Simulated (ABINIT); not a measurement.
# The band structure of CsH

CsH, cubic, space group Pm3̄m (No. 221); a = 3.818 Å. The plot shows bands calculated in ABINIT with the LDA functional (a plane-wave cutoff of 844 eV). Dots are the computed points. Zero is the top of the valence band.

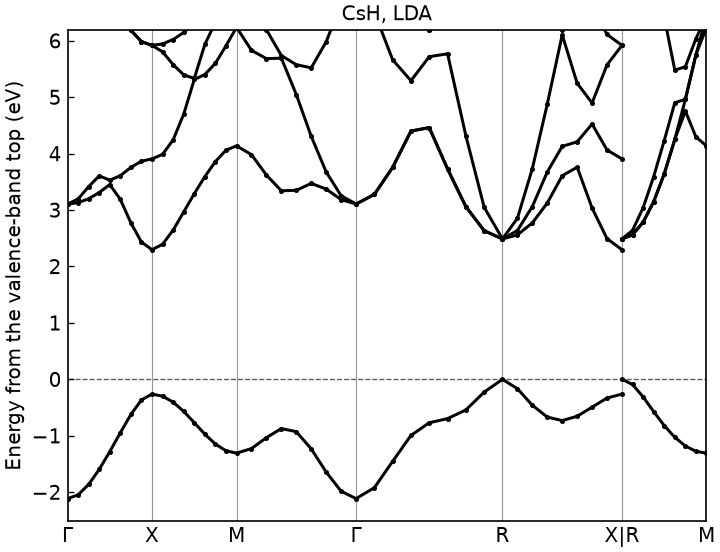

**Where on the path is the highest filled state?** At R.

**Where is the bottom of the conduction band?** At X.

**Is the gap on this path direct, and how large is it?** Indirect, 2.30 eV; the smallest vertical gap is 2.49 eV.

Gaps from LDA tend to fall short of measured ones, often by a third or more. Spin–orbit coupling isn't included. The run says nothing on whether this crystal structure is the stable one.

Measured cost of this study's runs, whether or not they are used above (ABINIT, LDA, CsH, 2 atoms, cutoff 31 Ha), all on 4 MPI ranks of Arm Neoverse V1, shared host:

| run | k-mesh | wall time |
| --- | --- | --- |
| SCF | 6×6×6 | 7 s |
| bands | – | 13 s |

Each time is that of one step. Some steps read the files of earlier runs, which need not all be listed here.
